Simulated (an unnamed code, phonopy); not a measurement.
# Ag (Silver): free energy at 300 K against volume, fitted and tested on a withheld row

System: Ag (Silver), 1 Ag in the cell, space group Fm-3m. From the study “Quasi-harmonic thermodynamics of Ag (Silver, Fm-3m)”.

Method: DFT PBEsol, scalar-relativistic, plane waves, PAW; PAW set soft_1 (unnamed code). C_P at room temperature is 102 % of the classical 3R an atom; C_V is 98 %, and the rest is expansion work. In this metal the study includes the electrons' free energy, which adds a term that grows with temperature, so the heat capacities need not level off at 3R.

Results; the value marked ? is withheld:

```csv
volume (Å³/atom),free energy at 300 K (meV/atom)
16.668,9.41
16.919,7.87
17.006,7.93
17.35,10.96
17.701,?
18.06,29.09
18.426,43.49
```

What free energy at 300 K should the row at volume = 17.701 Å³/atom hold? Fit a suitable law to the other rows.

**Law.** Energy against volume follows the Birch–Murnaghan form, which is a polynomial in the Eulerian strain: third order, a cubic in t = (V/17.35)^(−2/3) − 1. In symbols, E = c0 + c1 t + c2 t² + c3 t³, with free energy at 300 K in meV/atom.

**Fit.** Least squares on 6 rows gives c0 = 10.9639, c1 = -386.25, c2 = 11764 and c3 = 13941.4.

```csv
volume (Å³/atom),t,computed,fit,computed − fit
16.668,0.027095,9.41,9.412,-0.002
16.919,0.016912,7.87,7.864,0.006
17.006,0.01344,7.93,7.931,-0.001
17.35,0,10.96,10.964,-0.004
18.06,-0.026384,29.09,29.088,0.002
18.426,-0.03932,43.49,43.491,-0.001
```

The slope vanishes at t = 0.01596, so the minimum lies at V = 17.35 × (1 + t)^(−3/2) = 16.94 Å³/atom. There B = V d²E/dV² = (4/9)(1 + t)² (d²E/dt²) / V = 108 GPa.

**Prediction.** At volume = 17.701 Å³/atom, t = -0.013264, so the law predicts 18.124 meV/atom. The computed value is 18.13 meV/atom, within one unit of its last digit of the prediction. The row lies between fitted rows, so this is an interpolation. The miss is of the size of the rounding of the printed values.

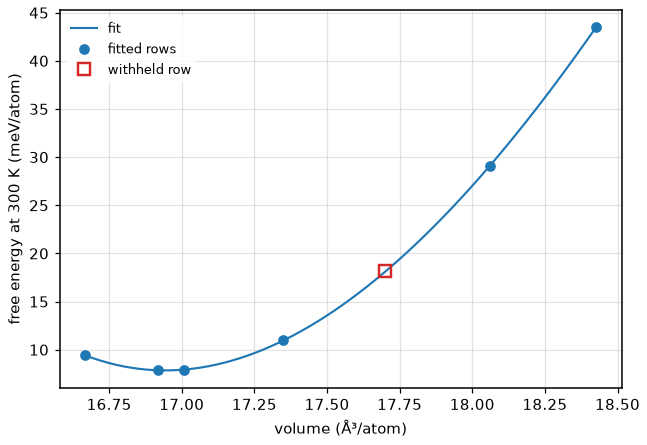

The rows, the fitted law and the withheld row.

Measured cost of this study's runs, whether or not they are used above (unnamed code, PBEsol, Ag, 1 atom), all on 8 threads of Arm Neoverse V1, shared host:

| run | k-mesh | cutoff | q-mesh | wall time |
| --- | --- | --- | --- | --- |
| SCF | 8×8×8 | 420 eV | – | 0.87 s |
| cell relaxation | 18×18×18 | 420 eV | – | 2.7 s |
| cell relaxation | 20×20×20 | 420 eV | – | 1.6 s |
| DFPT phonons and thermal expansion | 20×20×20 | 487.2 eV | 4×4×4 | 24 min |

[Logs are printed without paths, hosts, clocks, repeated set-up lines and the standing remarks that a program may print on its own settings, such as how far it seeks lower states.]

[Hosts, paths, dates, database ids (printed as entryN), source tags and the programs' standing remarks are cut or masked in the printed files.]

[A step with changed settings may run another functional than the one named; its input shows which.]
